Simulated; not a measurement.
Single-point calculation, with input and output: MgCu4Sn

MgCu4Sn (F-43m, 6 atoms in the cell), computed with DFT PBEsol, scalar-relativistic, plane waves, PAW, no spin polarisation.

The structure derives from an entry of the Crystallography Open Database. It belongs to a series of runs on one base structure; here: the database's cell and atoms. Figures and captions count atoms from 1; the log counts them from 0 in places.

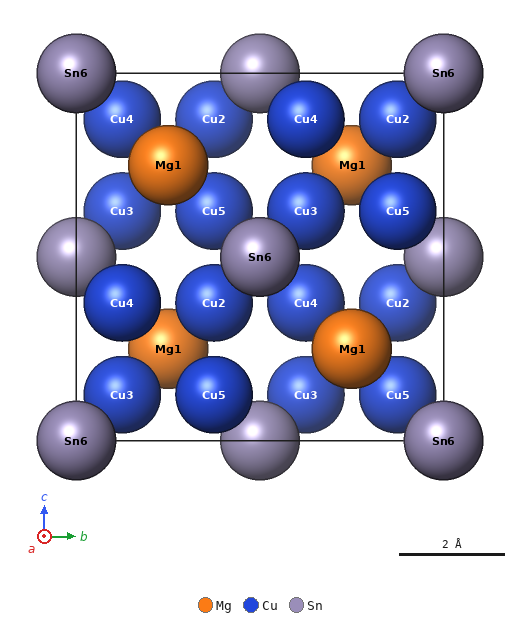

Figure 1. The input geometry (spheres-only view of the cell 4 times as large as that of the calculation, set on its symmetry axes, along the a axis; atoms are numbered from 1 in the order of the input). An atom can appear more than once, as a periodic image.

Input file:
```yaml
crystal:
  lattice:
    - [0.0, 3.521, 3.521]
    - [3.521, 0.0, 3.521]
    - [3.521, 3.521, 0.0]
  atoms:
    - { symbol: Mg, position: [0.75, 0.75, 0.75] }
    - { symbol: Cu, position: [0.375, 0.875, 0.375] }
    - { symbol: Cu, position: [0.375, 0.375, 0.875] }
    - { symbol: Cu, position: [0.375, 0.375, 0.375] }
    - { symbol: Cu, position: [0.875, 0.375, 0.375] }
    - { symbol: Sn, position: [0.0, 0.0, 0.0] }
basis:
  ecutwfc: 420
kpoints:
  mp_grid: { grid: [10, 10, 10] }
hamiltonian:
  xc: pbesol
scf:
  occupations: { method: gaussian, width: 0.1 }
output:
  forces: true
  stress: true
  eigenvalues: true
  populations: true
```

Run as:
```bash
dft run input.yaml --threads 1 --pin off --max-ram 2560MiB --backend cpu --events-out ev --progress --plain --runs-dir out
```

The program's output:
```
Engine: dft, aarch64-unknown-linux-gnu
Pseudopotentials: kind: paw
Pseudopotential: Mg, paw, valence charge 10, recommended cutoff 420 eV (normal), Mg.paw
Pseudopotential: Cu, paw, valence charge 19, recommended cutoff 420 eV (normal), Cu.paw
Pseudopotential: Sn, paw, valence charge 14, recommended cutoff 420 eV (normal), Sn.paw
Functional definition: PBEsol
  exchange = pbesol_x
  correlation = pbesol_c
Crystal: 6 atoms, lattice volume = 87.303 Å³
Basis set: ecut = 420 eV, 1687 PW (Γ), exchange–correlation on 72×72×72 points (8 copies of the dense FFT grid, shifted against one another)
Bands: 60, of which v1, the nominal top of the filled ones, is band 50 counted from 1 (49 counted from 0)
Symmetry: 24 space group operations
Space group: F-43m (ITA 216), of the structure as read, at distance tolerance 4.4e-5 Å
k-points: 47 of 1000 (time reversal used)
Non-local potential: Mg, projectors of the file, l = 0: 3, l = 1: 2, l = 2: 1
Non-local potential: Cu, projectors of the file, l = 0: 3, l = 1: 2, l = 2: 3, l = 3: 1
Non-local potential: Sn, projectors of the file, l = 0: 2, l = 1: 2, l = 2: 2, l = 3: 2
PAW form: soft (Blöchl's): semilocal exchange-correlation on the pseudo side does not see the compensation charge
PAW frozen core: Mg, regenerated for the run's functional, and the local potential with it (the file was generated under x = pbe(κ = 0.804, μ = 0.2195149727645171), c = pbe(β = 0.06672455060314922))
PAW frozen core: Cu, regenerated for the run's functional, and the local potential with it (the file was generated under x = pbe(κ = 0.804, μ = 0.2195149727645171), c = pbe(β = 0.06672455060314922))
PAW frozen core: Sn, regenerated for the run's functional, and the local potential with it (the file was generated under x = pbe(κ = 0.804, μ = 0.2195149727645171), c = pbe(β = 0.06672455060314922))
PAW one-centre angular grid: Mg, 110 points (default); XC on 64 Gauss nodes
PAW one-centre angular grid: Cu, 590 points (default); XC on 64 Gauss nodes
PAW one-centre angular grid: Sn, 590 points (default); XC on 64 Gauss nodes
Initial density: superposition of atomic densities (neutral atoms: chi_scale 0, normalization atom), corrected by the library's trained network
Initial wavefunctions: pseudopotential atomic-orbital guess
Functional: x = pbesol(κ = 0.804, μ = 0.12345679012345678), c = pbesol(β = 0.046)
SCF iter   1: F=—  HF=-34217.775561 eV  |F-HF|=—  |Δ(HF+E_count)|=         —  Δρ=1.20e-2  dr2=6.89e-2  ethr=1.77e-3  ⟨swp⟩=6.3  Hψ=10127  notcnv=0  defer=28
preconditioner: auto → Kerker (q_TF=auto, 2.791 Å⁻¹)  [metal: Δε(μ)=0.045 eV  Ē_g=11.437 eV  σ=0.100 eV  W_gap=0.25  n_scr=26 (ndim 8)  ℏωp=30.8 eV  f_vac=0.000  D(μ)=0.87/eV (n_scr^D=0)]
SCF iter   2: F=—  HF=-34217.759478 eV  |F-HF|=—  |Δ(HF+E_count)|=   1.61e-2  Δρ=1.51e-3  dr2=2.11e-3  ethr=6.89e-5  ⟨swp⟩=2.0  Hψ=4623  notcnv=0  defer=142
SCF iter   3: F=—  HF=-34217.758557 eV  |F-HF|=—  |Δ(HF+E_count)|=   9.22e-4  Δρ=1.34e-3  dr2=1.52e-3  ethr=2.11e-6  ⟨swp⟩=2.0  Hψ=4083  notcnv=0  defer=142
SCF iter   4: F=—  HF=-34217.758069 eV  |F-HF|=—  |Δ(HF+E_count)|=   4.87e-4  Δρ=2.95e-4  dr2=1.44e-4  ethr=1.52e-6  ⟨swp⟩=2.4  Hψ=3907  notcnv=0  defer=142
SCF iter   5: F=—  HF=-34217.758050 eV  |F-HF|=—  |Δ(HF+E_count)|=   1.89e-5  Δρ=1.67e-4  dr2=4.37e-5  ethr=1.44e-7  ⟨swp⟩=2.1  Hψ=4095  notcnv=0  defer=142
SCF iter   6: F=—  HF=-34217.758072 eV  |F-HF|=—  |Δ(HF+E_count)|=   2.14e-5  Δρ=3.81e-5  dr2=3.50e-6  ethr=4.37e-8  ⟨swp⟩=2.0  Hψ=3799  notcnv=0  defer=142
SCF iter   7: F=—  HF=-34217.758071 eV  |F-HF|=—  |Δ(HF+E_count)|=   6.16e-7  Δρ=1.84e-5  dr2=6.98e-7  ethr=3.50e-9  ⟨swp⟩=2.0  Hψ=3813  notcnv=0  defer=142
SCF iter   8: F=-34217.758071 eV  HF=-34217.758071 eV  |F-HF|=3.83e-8  |Δ(HF+E_count)|=   2.60e-7  Δρ=6.74e-6  dr2=5.04e-8  ethr=1.00e-10  ⟨swp⟩=7.6  Hψ=14760  notcnv=0
SCF 1 converged in 8 iterations: F = -34217.758071 eV  dr2 = 5.04e-8
  greatest PAW one-centre occupation: 1.000 electrons in one spin orbital (limit 2), on the Cu atom at site 3 (counted from 0), in its partial waves of l = 0
SCF converged after 8 iterations
Free energy (F): -34217.758071 eV
Harris-Foulkes:  -34217.758071 eV  (|F-HF|=3.83e-8)
Internal energy: -34217.753747 eV  (E = F + TS)
E sigma→0 (E₀):  -34217.755909 eV
Entropy (-TS):   -0.004324 eV (-0.721 meV/atom)
Fermi energy:    14.042767 eV
--- Per-component energies (eV) ---
  E_band       = -1949.413922
  E_kinetic    = 1466.147969
  E_local      = -20977.117666  (includes V_loc(G=0)·N_el)
  E_nonlocal   = 1632.554345
  E_hartree    = 9355.732109
  E_xc         = -764.559150
  E_vxc        = -596.695630  (∫ρ·V_xc dr)
  E_paw        = -10855.470131  (= ΣΔE_a)
  E_vpaw       = -2185.749146  (= ΣTr[D̂ρ^β])
  E_aug_tail   = 0.001256  (compensation charges beyond the density's cutoff)
  E_ewald      = -14076.210989
  E_core_change = 1.168511  (= ΣΔE_core)
  E_smearing   = -0.004324  (= −TS)
  E_closure    = -0.000000  (closes the sum)
  Σ components = -34217.758071   (vs F -34217.758071, Δ=0.00e0)
--- Forces (eV/Å), atoms counted from 1 ---
  atom   1  Mg    -0.00000000    -0.00000000     0.00000000
  atom   2  Cu    -0.06143731     0.06143731    -0.06143731
  atom   3  Cu    -0.06143731    -0.06143731     0.06143731
  atom   4  Cu     0.06143731     0.06143731     0.06143731
  atom   5  Cu     0.06143731    -0.06143731    -0.06143731
  atom   6  Sn    -0.00000000    -0.00000000     0.00000000
  max |Σ_I F_I| component: 2.54e-17 eV/Å
--- Stress (GPa, compression-positive) ---
       -3.574353       0.000000      -0.000000
       -0.000000      -3.574353       0.000000
       -0.000000       0.000000      -3.574353
  P = ⅓ Tr σ = -3.5744 GPa (-35.744 kbar)
--- Band table (eV; the first three rows and the last of 47) ---
  k-point 0: bands = ["-98.2662", "-98.2529", "-98.2529", "-98.2529", "-61.4403", "-55.8482", "-55.8135", "-55.8135", "-55.8135", "-55.8033", "-55.8033", "-55.7617", "-55.7617", "-55.7617", "-55.7259", "-55.7259", "-55.7259", "-28.3838", "-28.3838", "-28.3838", "-7.2153", "-7.2153", "-7.2153", "-7.2077", "-7.2077", "3.7263", "8.7471", "9.7747", "9.7747", "9.7747", "9.8795", "9.8795", "9.8795", "10.4580", "10.4580", "11.7312", "11.7312", "11.7312", "11.8319", "11.8319", "11.8481", "11.8481", "11.8481", "12.5757", "12.5757", "12.5757", "12.7066", "13.1447", "13.1447", "13.1447", "14.8059", "16.0932", "16.0932", "16.0932", "16.8199", "16.8199", "18.6081", "19.2874", "19.2874", "19.2874"]
  k-point 1: bands = ["-98.2660", "-98.2531", "-98.2529", "-98.2529", "-61.4403", "-55.8463", "-55.8129", "-55.8127", "-55.8127", "-55.8029", "-55.8029", "-55.7626", "-55.7626", "-55.7617", "-55.7285", "-55.7263", "-55.7263", "-28.3838", "-28.3838", "-28.3838", "-7.2153", "-7.2151", "-7.2151", "-7.2078", "-7.2078", "3.8135", "8.7316", "9.6747", "9.7937", "9.7937", "9.8693", "9.9152", "9.9152", "10.4699", "10.4699", "11.6960", "11.6960", "11.7269", "11.7288", "11.7802", "11.7802", "11.8398", "11.8398", "12.2850", "12.4178", "12.4178", "12.5757", "13.2072", "13.2874", "13.2874", "14.8620", "15.9442", "15.9442", "16.5148", "16.8759", "16.8759", "18.5392", "19.7468", "19.7468", "19.9833"]
  k-point 2: bands = ["-98.2653", "-98.2538", "-98.2529", "-98.2529", "-61.4403", "-55.8412", "-55.8109", "-55.8109", "-55.8107", "-55.8011", "-55.8011", "-55.7653", "-55.7653", "-55.7617", "-55.7358", "-55.7272", "-55.7272", "-28.3839", "-28.3838", "-28.3838", "-7.2153", "-7.2145", "-7.2145", "-7.2079", "-7.2079", "4.0704", "8.5598", "9.4574", "9.8493", "9.8493", "9.8614", "10.0145", "10.0145", "10.5084", "10.5084", "11.3735", "11.5175", "11.5175", "11.7044", "11.7044", "11.7225", "11.7376", "11.8256", "11.8256", "12.1885", "12.1885", "12.5757", "13.2123", "13.4254", "13.4254", "14.9632", "15.6576", "15.6576", "17.0829", "17.2069", "17.2069", "19.3851", "20.8272", "20.8272", "21.2443"]
  k-point 46: bands = ["-98.2596", "-98.2596", "-98.2529", "-98.2529", "-61.4403", "-55.8094", "-55.8093", "-55.8003", "-55.8003", "-55.7846", "-55.7845", "-55.7820", "-55.7818", "-55.7680", "-55.7680", "-55.7353", "-55.7352", "-28.3839", "-28.3839", "-28.3839", "-7.2152", "-7.2132", "-7.2110", "-7.2102", "-7.2073", "5.8220", "7.9283", "8.3520", "8.7259", "10.2316", "10.2531", "10.3838", "10.4574", "10.4817", "10.5347", "10.8366", "10.9158", "10.9234", "10.9766", "11.2789", "11.2967", "11.4651", "11.4874", "11.7037", "11.7058", "12.0166", "12.0215", "12.1238", "12.3521", "14.3147", "15.1655", "16.2402", "17.3595", "20.1775", "20.7820", "20.9436", "21.6926", "21.7216", "22.2106", "22.2896"]
--- Löwdin populations: 6 sites ---
  site symbol       q [e]
     0     Mg      8.7769
     1     Cu     18.7756
     2     Cu     18.7756
     3     Cu     18.7756
     4     Cu     18.7756
     5     Sn     15.1831
  spilling = 0.009379 (of n_electrons = 100.000000)
```

File populations.tsv:
```
# site	symbol	l	j	q
# orbitals = lowdin
# n_electrons = 100.000000
# spilling = 0.009379
0	Mg	0_2S	-	1.996480
0	Mg	0_3S	-	0.780450
0	Mg	1_2P	-	5.999927
1	Cu	0_3S	-	1.995811
1	Cu	0_4S	-	0.984399
1	Cu	1_3P	-	5.998988
1	Cu	2_3D	-	9.796352
2	Cu	0_3S	-	1.995811
2	Cu	0_4S	-	0.984399
2	Cu	1_3P	-	5.998988
2	Cu	2_3D	-	9.796352
3	Cu	0_3S	-	1.995811
3	Cu	0_4S	-	0.984399
3	Cu	1_3P	-	5.998988
3	Cu	2_3D	-	9.796352
4	Cu	0_3S	-	1.995811
4	Cu	0_4S	-	0.984399
4	Cu	1_3P	-	5.998988
4	Cu	2_3D	-	9.796352
5	Sn	0_5S	-	1.640710
5	Sn	1_5P	-	3.546612
5	Sn	2_4D	-	9.995731
```

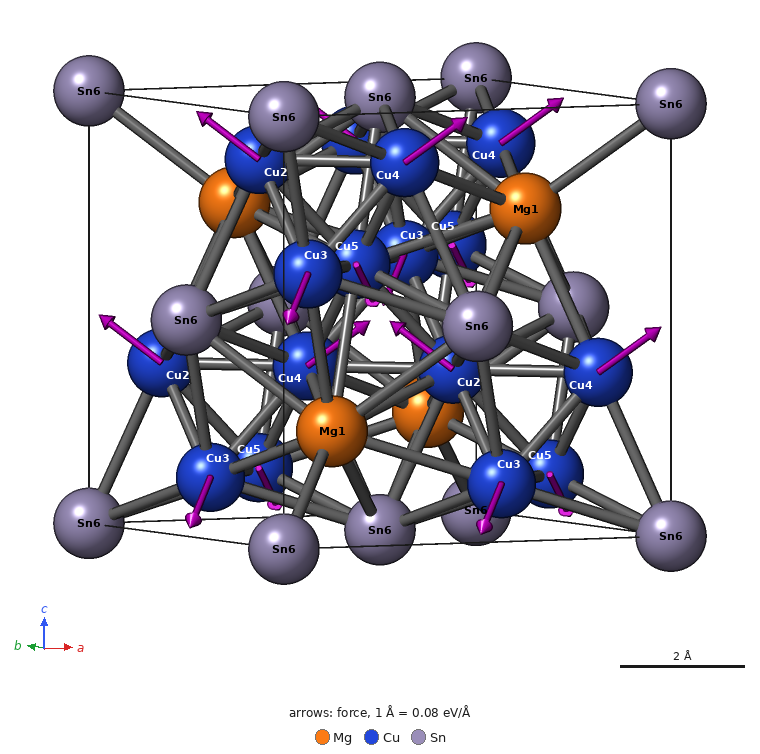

Figure 2. Forces on the atoms as pink arrows (ball-and-stick view of the cell 4 times as large as that of the calculation, set on its symmetry axes, seen at an oblique angle; atoms are numbered from 1 in the order of the input). The largest act on all 4 Cu atoms (0.11 eV/Å). The geometry is not a stationary point of this energy.

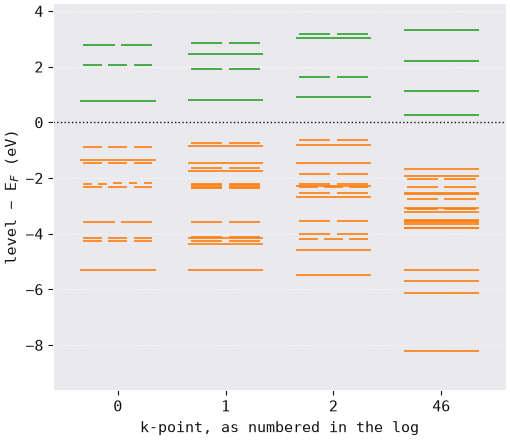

Figure 3. Kohn–Sham levels near the Fermi level (dotted) at the few k-points that the log prints; levels within 0.02 eV of each other stand side by side. The system is metallic on the full mesh.

Key numbers:

```csv
quantity,value
outcome,converged
space group (tolerance 0.01 Å),F-43m (216)
electrons treated,100
free energy,−34217.7581 eV
Fermi energy,14.043 eV
gap on the k-point mesh,none (metallic)
pressure,−3.57 GPa
largest force (length of the vector),0.106 eV/Å
hardware,"1 thread of Arm Neoverse V1, 24 GiB of memory available, shared host"
wall time,37 s
peak memory,0.45 GiB
```
